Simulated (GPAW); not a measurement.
# Li K ELNES/XANES of LiTaO3 (R3c) from DFT

Aim: the near-edge shape at the Li K edge of LiTaO3 (R3c), and what the core hole does to it.

Main program and level: GPAW 26.7.0; X-ray absorption from dipole matrix elements to empty bands, plane-wave PAW LDA, without spin-orbit coupling.

**1. Set-up**

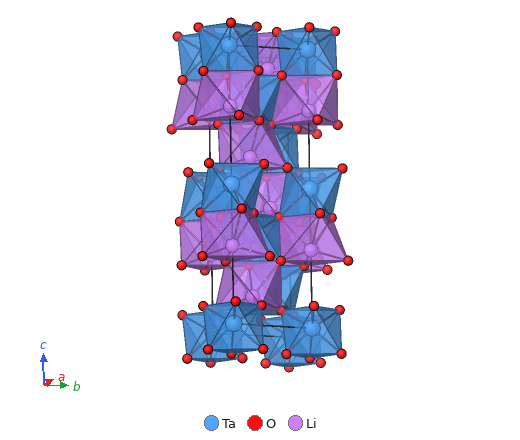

Start, viewed slightly off an axis; tantalum blue, oxygen red, lithium purple. This picture shows the conventional cell, with its axes. Some periodic images of atoms are drawn too.

Coordinates:

```cif
data_structure
_symmetry_space_group_name_H-M 'P 1'
_symmetry_Int_Tables_number 1
_cell_length_a 5.4738
_cell_length_b 5.4738
_cell_length_c 5.4738
_cell_angle_alpha 56.171
_cell_angle_beta 56.171
_cell_angle_gamma 56.171
_cell_volume 105.69
loop_
_atom_site_label
_atom_site_type_symbol
_atom_site_fract_x
_atom_site_fract_y
_atom_site_fract_z
_atom_site_occupancy
Ta1 Ta 0.49910 0.49910 0.49910 1
Ta2 Ta 0.99910 0.99910 0.99910 1
O3 O 0.13630 0.77357 0.38073 1
O4 O 0.77357 0.38073 0.13630 1
O5 O 0.38073 0.13630 0.77357 1
O6 O 0.88073 0.27357 0.63630 1
O7 O 0.63630 0.88073 0.27357 1
O8 O 0.27357 0.63630 0.88073 1
Li9 Li 0.21920 0.21920 0.21920 1
Li10 Li 0.71920 0.71920 0.71920 1
```

**2. The field without a hole**

A plain self-consistent run shows whether there is a gap, which decides the set-up of the core-hole run.

Input file scf.py:

```python
import numpy as np
from ase import Atoms
from ase.parallel import parprint, paropen
from gpaw import GPAW, PW, FermiDirac, Mixer, MixerDif, setup_paths
from gpaw.test import gen
setup_paths.insert(0, '.')
gen('Li', name='nch1s', xcname='LDA', corehole=(1, 0, 0), write_xml=True)
from gpaw.mpi import world
world.barrier()

atoms = Atoms('Ta2O6Li2',
    cell=[[2.577, 1.48783164, 4.59433333],
     [-2.577, 1.48783164, 4.59433333],
     [0, -2.97566329, 4.59433333]],
    scaled_positions=[[0.4991, 0.4991, 0.4991],
     [0.9991, 0.9991, 0.9991],
     [0.1363, 0.77357, 0.38073],
     [0.77357, 0.38073, 0.1363],
     [0.38073, 0.1363, 0.77357],
     [0.88073, 0.27357, 0.6363],
     [0.6363, 0.88073, 0.27357],
     [0.27357, 0.6363, 0.88073],
     [0.2192, 0.2192, 0.2192],
     [0.7192, 0.7192, 0.7192]],
    pbc=True)
atoms.calc = calc = GPAW(legacy_gpaw=True, mode=PW(500, force_complex_dtype=True), xc='LDA', setups={8: 'nch1s'},
    kpts={'size': (6, 6, 6), 'gamma': True}, occupations=FermiDirac(0.05),
    charge=0, mixer=Mixer(0.1, 5, 50), maxiter=150,
    convergence={'density': 0.0001, 'eigenstates': 1e-6}, txt='scf.txt')
energy = atoms.get_potential_energy() + calc.get_reference_energy()
ef = calc.get_fermi_level()
out = dict(energy=energy, fermi=ef, forces=atoms.get_forces().tolist())
parprint(f'all-electron energy {energy:.4f} eV, Fermi level {ef:.4f} eV')
ev = np.array([[calc.get_eigenvalues(k, s) for k in range(len(calc.get_ibz_k_points()))] for s in range(calc.get_number_of_spins())])
out['homo'], out['lumo'], out['counts'] = ev[ev < ef].max(), ev[ev > ef].min(), sorted(set((ev < ef).sum((0, 2)).tolist()))
out['filled'] = (ev[:, 0] < ef).sum(1).tolist()
import json
with paropen('out.json', 'w') as f:
    json.dump(out, f)
```

Run with:

```bash
OMP_NUM_THREADS=1 mpirun -n 4 gpaw python scf.py
```

Numbers of over 12 decimals in the logs are rounded to 6 here.

Log:

```text
Input parameters:
  convergence: {density: 0.0001,
                eigenstates: 1e-06}
  kpts: {gamma: True,
         size: (6, 6, 6)}
  maxiter: 150
  mixer: {backend: pulay,
          beta: 0.1,
          method: separate,
          nmaxold: 5,
          weight: 50}
  mode: {ecut: 500.0,
         force_complex_dtype: True,
         name: pw}
  occupations: {fixmagmom: False,
                name: fermi-dirac,
                width: 0.05}
  setups: {8: nch1s}

Initialize ...

[... PAW data sets ...]

Reference energy: -860411.305174  # eV

Spin-paired calculation

[... convergence settings ...]
Symmetries present (total): 1
  [... symmetry matrices ...]

216 k-points: 6 x 6 x 6 Monkhorst-Pack grid + [1/12,1/12,1/12]
112 k-points in the irreducible part of the Brillouin zone
       k-points in crystal coordinates                weights
   0:     0.00000000    0.00000000    0.00000000          1/216
   1:     0.00000000    0.00000000    0.16666667          2/216
   2:     0.00000000    0.00000000    0.33333333          2/216
   3:     0.00000000    0.00000000    0.50000000          1/216
   4:     0.00000000    0.16666667   -0.33333333          2/216
   5:     0.00000000    0.16666667   -0.16666667          2/216
   6:     0.00000000    0.16666667    0.00000000          2/216
   7:     0.00000000    0.16666667    0.16666667          2/216
   8:     0.00000000    0.16666667    0.33333333          2/216
   9:     0.00000000    0.16666667    0.50000000          2/216
          ...
 111:     0.50000000    0.50000000    0.50000000          1/216

Wave functions: Plane wave expansion
  Cutoff energy: 500.000 eV
  Number of coefficients (min, max): 2668, 2702
  Pulay-stress correction: 0.000000 eV/Ang^3 (de/decut=0.000000)
  Using FFTW library
  Wavefunction extrapolation:
    Improved wavefunction reuse through dual PAW basis

Occupation numbers: Fermi-Dirac:
  width: 0.0500  # eV

Eigensolver
   Davidson(niter=2)

Densities:
  Coarse grid: 30*30*30 grid
  Fine grid: 60*60*60 grid
  Total Charge: 0.000000

Density mixing:
  Method: separate
  Backend: pulay
  Linear mixing parameter: 0.1
  old densities: 5
  Width of damping distribution: 1.1
  Damping of long wavelength oscillations: 50

[... Hamiltonian set-up ...]
Number of atoms: 10
Number of atomic orbitals: 58
Number of bands in calculation: 43
Number of valence electrons: 64
Bands to converge: occupied

... initialized

Initializing position-dependent things.

Density initialized from atomic densities
Creating initial wave functions:
  43 bands from LCAO basis set

            Ta

            Li
           O
                O
         O
            Ta O
        O
             O

            Li

Atomic positions and initial magnetic moments

Positions:
   0 Ta    -0.000000   -0.000000    6.879095    ( 0.0000,  0.0000,  0.0000)
   1 Ta     0.000000   -0.000000   13.770595    ( 0.0000,  0.0000,  0.0000)
   2 O     -1.642245    0.220809    5.929447    ( 0.0000,  0.0000,  0.0000)
   3 O      1.012349    1.311821    5.929447    ( 0.0000,  0.0000,  0.0000)
   4 O      0.629896   -1.532630    5.929447    ( 0.0000,  0.0000,  0.0000)
   5 O      1.564651   -0.176010    8.226613    ( 0.0000,  0.0000,  0.0000)
   6 O     -0.629896    1.443033    8.226613    ( 0.0000,  0.0000,  0.0000)
   7 O     -0.934755   -1.267023    8.226613    ( 0.0000,  0.0000,  0.0000)
   8 Li    -0.000000   -0.000000    3.021234    ( 0.0000,  0.0000,  0.0000)
   9 Li    -0.000000   -0.000000    9.912734    ( 0.0000,  0.0000,  0.0000)

Unit cell:
           periodic     x           y           z      points  spacing
  1. axis:    yes    2.577000    1.487832    4.594333    30     0.1415
  2. axis:    yes   -2.577000    1.487832    4.594333    30     0.1415
  3. axis:    yes    0.000000   -2.975663    4.594333    30     0.1415

  Lengths:   5.473799   5.473799   5.473799
  Angles:   56.170950  56.170950  56.170950

Effective grid spacing dv^(1/3) = 0.1576

iter:   1   -97.733914
iter:   2   -92.188642   -0.77  -0.87
iter:   3   -87.285130   -0.22  -0.98
iter:   4   -87.566831   -1.63  -1.38
iter:   5   -87.132434   -1.51  -1.37
iter:   6   -87.198082   -1.63  -2.21
iter:   7   -87.252106   -2.36  -2.06
iter:   8   -87.120389   -2.28  -1.99
iter:   9   -87.120906   -3.30  -2.67
iter:  10   -87.120394c  -4.05  -2.72
iter:  11   -87.120202c  -4.76  -2.87
iter:  12   -87.120046c  -5.20  -2.94
iter:  13   -87.120520c  -5.15  -3.00
iter:  14   -87.119363c  -4.27  -3.02
iter:  15   -87.119193c  -4.80  -3.26
iter:  16   -87.119182c  -5.45  -3.50
iter:  17   -87.119171c  -5.58  -3.52
iter:  18   -87.119161c  -6.14c -3.91
iter:  19   -87.119161c  -7.43c -4.30c

Converged after 19 iterations.

Dipole moment: (0.000002, 0.000000, 1.942180) |e|*Ang

Energy contributions relative to reference atoms: (reference = -860411.305174)

Kinetic:        +57.115352
Potential:      -68.115803
External:        +0.000000
XC:             -76.129062
Entropy (-ST):   -0.000000
Local:           +0.010352
SIC:             +0.000000
--------------------------
Free energy:    -87.119161
Extrapolated:   -87.119161

Showing only first 2 kpts
 Kpt  Band  Eigenvalues  Occupancy
  0    30      4.05348    2.00000
  0    31      4.05348    2.00000
  0    32      7.80153    0.00000
  0    33      7.80153    0.00000

  1    30      3.91735    2.00000
  1    31      3.98741    2.00000
  1    32      7.93493    0.00000
  1    33      7.95980    0.00000

Fermi level: 5.47477

Gap: 3.738 eV
Transition (v -> c):
  (s=0, k=41, n=31, [0.17, 0.17, 0.17]) -> (s=0, k=0, n=32, [0.00, 0.00, 0.00])
Direct/indirect transitions are different
Direct gap: 3.748 eV
Transition at: (s=0, k=0, n=31, [0.00, 0.00, 0.00])

Forces in eV/Ang:
  0 Ta   -0.00002    0.00000    0.02248
  1 Ta    0.00003    0.00001    0.02410
  2 O     0.15877    0.13753    0.02615
  3 O     0.03974   -0.20625    0.02616
  4 O    -0.19847    0.06871    0.02612
  5 O    -0.00476   -0.16743    0.00063
  6 O     0.14736    0.07961    0.00061
  7 O    -0.14266    0.08784    0.00063
  8 Li    0.00001   -0.00000   -0.06768
  9 Li   -0.00001   -0.00000   -0.06631
Scalar-relativistic atomic LDA calculation for Li (Lithium, Z=3)
Core hole in 1s state (1s occupation: 2.0)
300 radial gridpoints.
|------------------------------------------------|
|------------------------------------------------|
[... the atom generator's iteration count ...]

Energy contributions:
-------------------------
Kinetic:       +7.239206
XC:            -1.652020
Potential:    -12.922674
-------------------------
Total:         -7.335488

state      eigenvalue         ekin         rmax
-----------------------------------------------
1s^2.0 :    -1.878344     3.502985        0.365
2s^1.0 :    -0.105610     0.233235        3.124
2p^0.0 :    -0.041382     0.137004        3.898
-----------------------------------------------
(units: Bohr and Hartree)

Generating PAW setup
Kinetic energy of the core from tauc = 7.006868
Cutoffs:
rc(s)=2.000
rc(p)=2.000
rc(d)=2.000
rc(vbar)=1.800
rc(comp)=2.000
rc(nct)=2.000

Kinetic energy of the core states: 7.005971
Charge: 0.0
Core electrons: 2.0
Valence electrons: 1.0
Pseudo-core charge: 0.168869
Shape function alpha=2.500
Pseudo-electron charge 1.164086
state    eigenvalue         norm
--------------------------------
2s(1) :    -0.105610     0.995217
*s    :     0.894390
2p(0) :    -0.041382     0.995581
*p    :     0.958618
*d    :     0.000000
--------------------------------

Diagonalizing with gridspacing h=0.050

state   all-electron     PAW
-------------------------------
2s:      -0.105610    -0.105589
2p:      -0.041382    -0.041286
*d:                    0.026692
*f:                    0.061621
-------------------------------
all-electron energy -860498.4243 eV, Fermi level 5.4748 eV
```

It took 88 s on 4 MPI ranks of Intel Xeon Platinum 8488C (Sapphire Rapids), shared host; peak memory 0.33 GiB; 5.8 min of CPU time.

The mesh shows a gap of 3.74 eV, so the hole is first treated in a charged cell, without the excited electron.

**3. Spectrum without a core hole, Li atom 9**

This cheap baseline ignores the attraction of the hole: it shows the absorber's empty states as they are in the ground state. The data set with a hole of occupation 0 only carries the core orbital.

The absorber has 3 O at 2.04 Å and 3 O at 2.31 Å (strongly distorted octahedral, site symmetry 3).

Input file xas.py:

```python
import numpy as np
from ase import Atoms
from ase.parallel import parprint, paropen
from gpaw import GPAW, PW, FermiDirac, Mixer, MixerDif, setup_paths
from gpaw.test import gen
setup_paths.insert(0, '.')
gen('Li', name='nch1s', xcname='LDA', corehole=(1, 0, 0), write_xml=True)
from gpaw.mpi import world
world.barrier()

atoms = Atoms('Ta2O6Li2',
    cell=[[2.577, 1.48783164, 4.59433333],
     [-2.577, 1.48783164, 4.59433333],
     [0, -2.97566329, 4.59433333]],
    scaled_positions=[[0.4991, 0.4991, 0.4991],
     [0.9991, 0.9991, 0.9991],
     [0.1363, 0.77357, 0.38073],
     [0.77357, 0.38073, 0.1363],
     [0.38073, 0.1363, 0.77357],
     [0.88073, 0.27357, 0.6363],
     [0.6363, 0.88073, 0.27357],
     [0.27357, 0.6363, 0.88073],
     [0.2192, 0.2192, 0.2192],
     [0.7192, 0.7192, 0.7192]],
    pbc=True)
atoms.calc = calc = GPAW(legacy_gpaw=True, mode=PW(500, force_complex_dtype=True), xc='LDA', setups={8: 'nch1s'},
    kpts={'size': (6, 6, 6), 'gamma': True}, occupations=FermiDirac(0.02),
    charge=0, mixer=Mixer(0.1, 5, 50), maxiter=150,
    convergence={'density': 0.0001, 'eigenstates': 1e-6}, txt='scf.txt')
energy = atoms.get_potential_energy() + calc.get_reference_energy()
ef = calc.get_fermi_level()
out = dict(energy=energy, fermi=ef, forces=atoms.get_forces().tolist())
parprint(f'all-electron energy {energy:.4f} eV, Fermi level {ef:.4f} eV')
ev = np.array([[calc.get_eigenvalues(k, s) for k in range(len(calc.get_ibz_k_points()))] for s in range(calc.get_number_of_spins())])
out['homo'], out['lumo'], out['counts'] = ev[ev < ef].max(), ev[ev > ef].min(), sorted(set((ev < ef).sum((0, 2)).tolist()))
out['filled'] = (ev[:, 0] < ef).sum(1).tolist()

from ase.units import Ha
from gpaw.xas import dipole_matrix_elements
nb = int(calc.get_number_of_electrons() / 2) + 76
top, nb = nb, nb + 8 + nb // 12
nscf = calc.fixed_density(kpts={'size': (5, 5, 5), 'gamma': True}, nbands=nb,
    convergence={'bands': top, 'eigenstates': 5e-3}, maxiter=60, txt='nscf.txt')
cell = atoms.cell.array
ops = [cell.T @ U.T @ np.linalg.inv(cell.T) for U in nscf.wfs.kd.symmetry.op_scc]
filled = [32]  # bands filled in the ground state, by spin
E = np.arange(-25, 34, 0.1)
fwhm = np.interp(E, [4, 25], [0.9, 3.5])
Y, X, zero, highest = 0, 0, 1e9, 1e9
for spin in range(nscf.get_number_of_spins()):
    wfs = nscf.wfs
    mine = wfs.bd.get_slice()  # this rank's bands
    A = dipole_matrix_elements(wfs.setups[8])
    eps = np.zeros((wfs.kd.nibzkpts, nb))
    d = np.zeros((3, A.shape[1], wfs.kd.nibzkpts, nb), complex)
    for kpt in wfs.kpt_u:
        if kpt.s == spin and 8 in kpt.P_ani:
            eps[kpt.k, mine] = kpt.eps_n * Ha
            d[:, :, kpt.k, mine] = (kpt.weight * wfs.nspins / 2) ** 0.5 * np.inner(A, kpt.P_ani[8])
    world.sum(eps)
    world.sum(d)
    T = np.einsum('amkn,bmkn->abkn', d, d.conj()).real
    T = sum(np.einsum('ai,ijkn,bj->abkn', R, T, R) for R in ops) / len(ops)
    empty = np.ones_like(eps, bool) & (np.arange(nb) >= filled[spin])
    zero, highest = min(zero, eps[empty].min()), min(highest, eps[:, top - 1].min())
    lines = [(eps, T, empty)] if spin == 0 else lines + [(eps, T, empty)]
for eps, T, empty in lines:
    f = np.einsum('aakn->akn', T).reshape(3, -1)
    x = eps.ravel() - zero
    w = np.interp(x, E, fwhm) / 2.35482
    g = np.exp(-0.5 * ((E[:, None] - x) / w) ** 2) / (w * (2 * np.pi) ** 0.5)
    Y = Y + (f * empty.ravel()) @ g.T
    X = X + (f * ~empty.ravel()) @ g.T
out.update(E=E.round(2).tolist(), xas=Y.tolist(), xes=X.tolist(), zero=zero, valid=highest - zero, nk=len(eps), nb=nb)
for i in range(0, len(E), 10):
    parprint(f'{E[i]:7.2f}', *(f'{v:10.3e}' for v in Y[:, i]))
import json
with paropen('out.json', 'w') as f:
    json.dump(out, f)
```

Run with:

```bash
OMP_NUM_THREADS=1 mpirun -n 4 gpaw python xas.py
```

Log:

```text
Input parameters:
  convergence: {density: 0.0001,
                eigenstates: 1e-06}
  kpts: {gamma: True,
         size: (6, 6, 6)}
  maxiter: 150
  mixer: {backend: pulay,
          beta: 0.1,
          method: separate,
          nmaxold: 5,
          weight: 50}
  mode: {ecut: 500.0,
         force_complex_dtype: True,
         name: pw}
  occupations: {fixmagmom: False,
                name: fermi-dirac,
[...]
*p    :     0.958618
*d    :     0.000000
--------------------------------

Diagonalizing with gridspacing h=0.050

state   all-electron     PAW
-------------------------------
2s:      -0.105610    -0.105589
2p:      -0.041382    -0.041286
*d:                    0.026692
*f:                    0.061621
-------------------------------
all-electron energy -860498.4243 eV, Fermi level 5.4748 eV
[...]
32.00  1.311e-03  1.311e-03  1.921e-03
  33.00  1.347e-03  1.347e-03  1.964e-03
[key lines of the parts left out:]
Converged after 19 iterations.
Dipole moment: (0.000002, 0.000000, 1.942180) |e|*Ang
Free energy:    -87.119161
Fermi level: 5.47477
```

Wall time 2.3 min (4 MPI ranks); peak memory 0.53 GiB; 9.3 min of CPU time.

The Li K spectrum, Li atom 9, no core hole (energy from the lowest empty level; intensity scaled to a mean of 1 over the first 20 eV; polarised curves are means over the symmetry-equivalent atoms):

```csv
E (eV),isotropic,ε ⊥ c,ε ∥ c
-2.0,0.00,0.00,0.00
-0.5,0.00,0.00,0.00
1.0,0.08,0.08,0.06
2.5,0.05,0.07,0.02
4.0,0.13,0.11,0.16
5.5,0.48,0.35,0.74
7.0,1.08,0.73,1.78
8.5,2.06,1.95,2.27
10.0,2.23,2.42,1.86
11.5,1.02,1.08,0.91
13.0,1.28,1.38,1.08
14.5,1.37,1.49,1.14
16.0,1.43,1.63,1.03
17.5,1.15,1.20,1.07
19.0,0.79,0.74,0.88
20.5,0.60,0.59,0.61
22.0,0.57,0.60,0.50
23.5,0.57,0.62,0.47
25.0,0.52,0.57,0.43
26.5,0.46,0.47,0.44
28.0,0.42,0.36,0.52
29.5,0.40,0.32,0.56
31.0,0.38,0.32,0.50
```

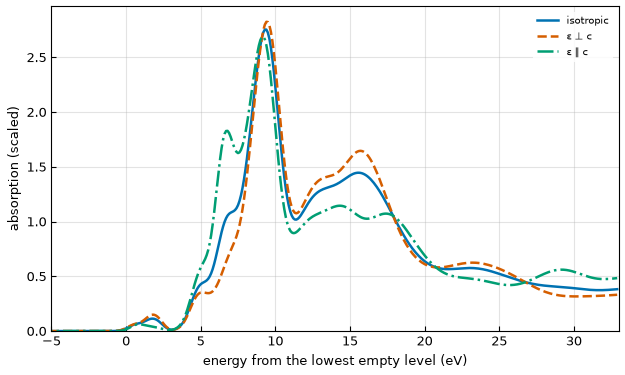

The Li K edge, Li atom 9, no core hole: main maxima at 1.8, 9.3 and 15.6 eV.

Main maxima below 24 eV (height): 1.8 eV (0.11), 9.3 eV (2.75) and 15.6 eV (1.45). A K edge sees empty p states on the absorber.

The same matrix elements for filled bands give the Li K emission of Li atom 9 (ground-state approximation; energy from the lowest empty level, largest value 1):

```csv
E (eV),emission
-24.0,0.00
-22.5,0.00
-21.0,0.02
-19.5,0.23
-18.0,0.00
-16.5,0.00
-15.0,0.00
-13.5,0.00
-12.0,0.00
-10.5,0.00
-9.0,0.07
-7.5,0.63
-6.0,0.69
-4.5,1.00
-3.0,0.01
-1.5,0.00
0.0,0.00
1.5,0.00
3.0,0.00
```

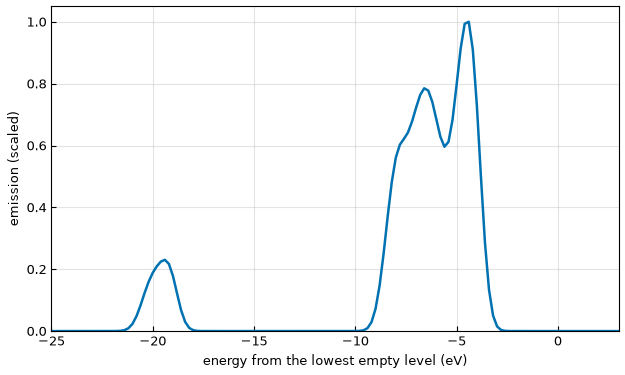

X-ray emission from the filled bands.

Emission maxima: -19.4 eV (0.23), -6.6 eV (0.78) and -4.4 eV (1.00).

**4. Reference energy of the cell**

The photon energy needs a difference of total energies, so the cell and mesh of the coming hole run are first run without a hole.

This run holds the same structure in another cell (a 5.474 → 5.154 Å, b 5.474 → 5.154 Å, α 56.2 → 118.1°, β 56.2 → 118.1°, γ 56.2 → 60.0°).

scf.py, as its differences from that of step 2:

```diff
@@ -11,18 +11,18 @@
 atoms = Atoms('Ta2O6Li2',
-    cell=[[2.577, 1.48783164, 4.59433333],
-     [-2.577, 1.48783164, 4.59433333],
+    cell=[[2.577, 4.46349493, 0],
+     [-2.577, 4.46349493, 0],
      [0, -2.97566329, 4.59433333]],
-    scaled_positions=[[0.4991, 0.4991, 0.4991],
-     [0.9991, 0.9991, 0.9991],
-     [0.1363, 0.77357, 0.38073],
-     [0.77357, 0.38073, 0.1363],
-     [0.38073, 0.1363, 0.77357],
-     [0.88073, 0.27357, 0.6363],
-     [0.6363, 0.88073, 0.27357],
-     [0.27357, 0.6363, 0.88073],
-     [0.2192, 0.2192, 0.2192],
-     [0.7192, 0.7192, 0.7192]],
+    scaled_positions=[[0.4991, 0.4991, 0.4973],
+     [0.9991, 0.9991, 0.9973],
+     [0.1363, 0.77357, 0.2906],
+     [0.77357, 0.38073, 0.2906],
+     [0.38073, 0.1363, 0.2906],
+     [0.88073, 0.27357, 0.7906],
+     [0.6363, 0.88073, 0.7906],
+     [0.27357, 0.6363, 0.7906],
+     [0.2192, 0.2192, 0.6576],
+     [0.7192, 0.7192, 0.1576]],
     pbc=True)
 atoms.calc = calc = GPAW(legacy_gpaw=True, mode=PW(500, force_complex_dtype=True), xc='LDA', setups={8: 'nch1s'},
-    kpts={'size': (6, 6, 6), 'gamma': True}, occupations=FermiDirac(0.05),
+    kpts={'size': (4, 4, 4), 'gamma': True}, occupations=FermiDirac(0.02),
     charge=0, mixer=Mixer(0.1, 5, 50), maxiter=150,
```

Run with:

```bash
OMP_NUM_THREADS=1 mpirun -n 4 gpaw python scf.py
```

Log:

```text
Input parameters:
  convergence: {density: 0.0001,
                eigenstates: 1e-06}
  kpts: {gamma: True,
         size: (4, 4, 4)}
  maxiter: 150
  mixer: {backend: pulay,
          beta: 0.1,
          method: separate,
          nmaxold: 5,
          weight: 50}
  mode: {ecut: 500.0,
         force_complex_dtype: True,
         name: pw}
  occupations: {fixmagmom: False,
                name: fermi-dirac,
[...]
2s(1) :    -0.105610     0.995217
*s    :     0.894390
2p(0) :    -0.041382     0.995581
*p    :     0.958618
*d    :     0.000000
--------------------------------

Diagonalizing with gridspacing h=0.050

state   all-electron     PAW
-------------------------------
2s:      -0.105610    -0.105589
2p:      -0.041382    -0.041286
*d:                    0.026692
*f:                    0.061621
-------------------------------
all-electron energy -860498.4193 eV, Fermi level 5.4705 eV
[key lines of the parts left out:]
Converged after 18 iterations.
Dipole moment: (0.000010, 1.318297, -0.093223) |e|*Ang
Free energy:    -87.114102
Fermi level: 5.47051
```

Elapsed: 29 s, on 4 MPI ranks; peak memory 0.26 GiB.

Reference energy: -860498.419 eV with the cores included.

[end of part 1 of 2]

[Banner, clock and machine lines of the logs are left out without a mark of their own.]

[Logs are printed without paths, hosts, clocks, repeated set-up lines and the standing remarks that a program may print on its own settings, such as how far it seeks lower states.]

[Hosts, paths, dates, database ids (printed as entryN), source tags and the programs' standing remarks are cut or masked in the printed files.]

[Lists of maxima count a maximum above −3 eV only where it reaches 4 % of the highest in the window and stands out from its surroundings by 2 % of it (1.5 % where it reaches 55 %); shoulders and weaker maxima are passed over, and of the rest the first, up to two pre-edge ones and the few strongest are named.]
